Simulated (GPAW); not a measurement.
# Electron bands of KI

KI in the cubic space group Fm3̄m, a = 7.066 Å. The plot shows bands taken from a PBE calculation by GPAW (a plane-wave cutoff of 450 eV). Dots are the computed points. Zero is the top of the valence band.

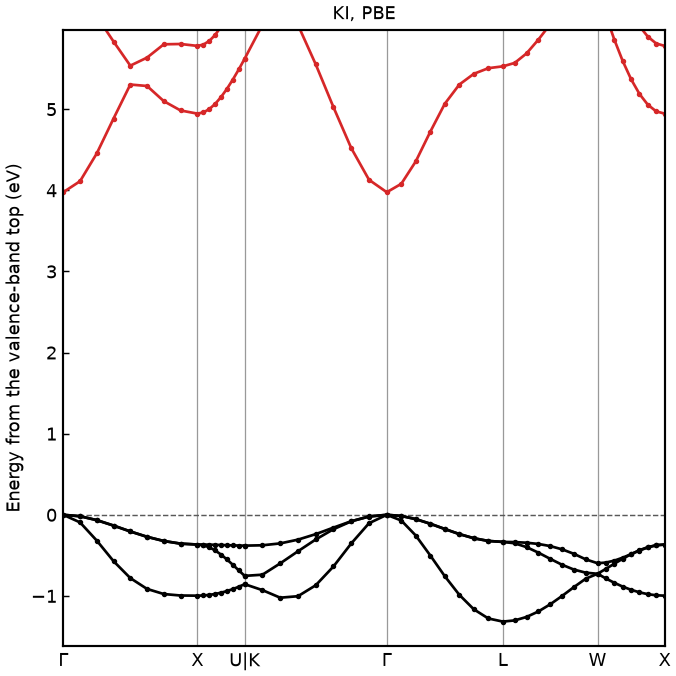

## Questions

1. Where on the path is the highest filled state?
2. Where does the lowest empty state lie?
3. Is the gap on this path direct, and how large is it?

## Answers

1. At Γ.
2. At Γ.
3. Direct, 3.98 eV.

PBE as a rule gives too small a gap, so the measured one is probably larger. No spin–orbit coupling is included, which for I changes the bands noticeably.

Wall times in the study that this comes from, which may hold more runs than are used here (GPAW, PBE, KI, 2 atoms, cutoff 450 eV), all on 4 MPI ranks of Intel Xeon 6975P-C (Granite Rapids), shared host:

| run | k-mesh | wall time |
| --- | --- | --- |
| SCF | 6×6×6 | 5.5 s |
| bands | – | 7.4 s |

Each time is that of one step. Some steps read the files of earlier runs, which need not all be listed here.
